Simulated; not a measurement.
C2H5AlSi: single-point calculation

The run: single-point calculation of C2H5AlSi. Method and program: RKS PBE0-D4/def2-TZVPP.

The geometry is a minimum found at another level. The geometry comes from this level: PBE0-D4/def2-TZVP.

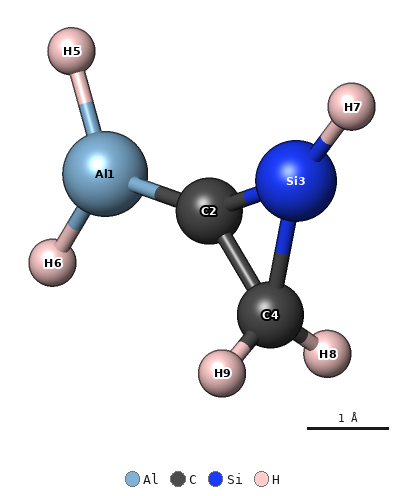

Fig. 1: The input geometry (ball-and-stick view, seen at a tilt; atoms are numbered from 1 in the order of the input). Sticks mark near contacts. Bond lengths as drawn: Al–C 1.90 Å, Al–H 1.59 Å, C–C 1.60 Å, C–H 1.09 Å, C–Si 1.69 to 1.83 Å and H–Si 1.48 Å.

Results in brief:

```csv
quantity,value
outcome,converged
total energy,−16618.3449 eV
mean-field energy,−16618.1717 eV
dispersion energy,−0.1732 eV
SCF solution under orbital rotations,stable
HOMO,−6.37 eV
LUMO,−2.07 eV
hardware,"2 threads of Intel Xeon, 15 GiB of memory available, shared host"
wall time,3.2 s (CPU time 5.9 s)
peak memory,0.45 GiB
```

The input:
```yaml
crystal:
  periodic: [false, false, false]
  atoms:
    - {symbol: Al, position_ang: [-0.776025, 1.524019, -0.965701]}
    - {symbol: C, position_ang: [0.098163, 0.058548, -0.139730]}
    - {symbol: Si, position_ang: [1.355768, -1.055554, -0.007072]}
    - {symbol: C, position_ang: [-0.103062, -0.947587, 1.086649]}
    - {symbol: H, position_ang: [-0.091521, 2.194780, -2.232541]}
    - {symbol: H, position_ang: [-2.161261, 2.077271, -0.414330]}
    - {symbol: H, position_ang: [2.633361, -1.669450, -0.423542]}
    - {symbol: H, position_ang: [-0.924515, -1.658951, 1.008919]}
    - {symbol: H, position_ang: [-0.030909, -0.523076, 2.087357]}
basis:
  gaussian: {orbitals: def2-TZVPP}
hamiltonian: {xc: pbe0, dispersion: d4}
output: {orbitals: {seedname: orbitals}}
```

Launch command:
```bash
dft run in.yaml --threads 2 --pin off --events-out ev --progress --plain --max-ram 4352MiB
```

Output:
```
Functional definition: PBE0
  name "PBE0"
  cite "Adamo & Barone, J. Chem. Phys. 110, 6158 (1999) doi:10.1063/1.478522"
  cite "Perdew, Burke & Ernzerhof, Phys. Rev. Lett. 77, 3865 (1996) doi:10.1103/PhysRevLett.77.3865"
  parent pbe
  parameter a = 0.25
  parameter kappa = 0.804
  parameter beta = 0.06672455060314922
  exchange = (1 - a)*pbe_x(kappa = kappa, mu = beta*pi^2/3) + a*exact_x
  correlation = pbe_c(beta = beta)
1246 factors; their error is unknown
mean field evaluation 1: about -16603.7632 eV, gradient 7.4e1 eV
mean field evaluation 2: about -16530.0264 eV, gradient 1.6e2 eV
mean field evaluation 4: about -16617.4104 eV, gradient 1.6e1 eV
mean field evaluation 8: about -16618.1458 eV, gradient 1.2e-1 eV
mean field evaluation 16: about -16618.1716 eV, gradient 1.7e-4 eV
mean field -16618.17161709 eV, -610.7065427266 hartree, gradient 4.5e-5 eV, S^2 0.000000; 0 other end points of the search recorded, 0 dependent functions left out
reference -16618.17165510 eV, -610.7065441237 hartree; 22, 22 occupied and 194, 194 virtual orbitals, 1246 factors
Total energy: -16618.34490081 eV, -610.7129107858 hartree
```

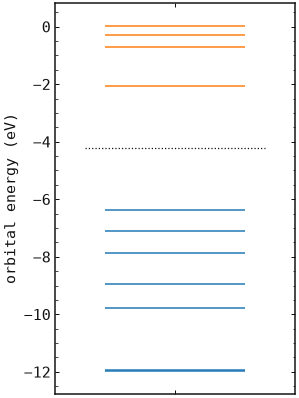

Fig. 2: Orbital energies near the frontier; the dotted line parts filled from empty levels, and levels within 0.02 eV of each other stand side by side. Highest filled −6.37 eV, lowest empty −2.07 eV, 4.30 eV apart.
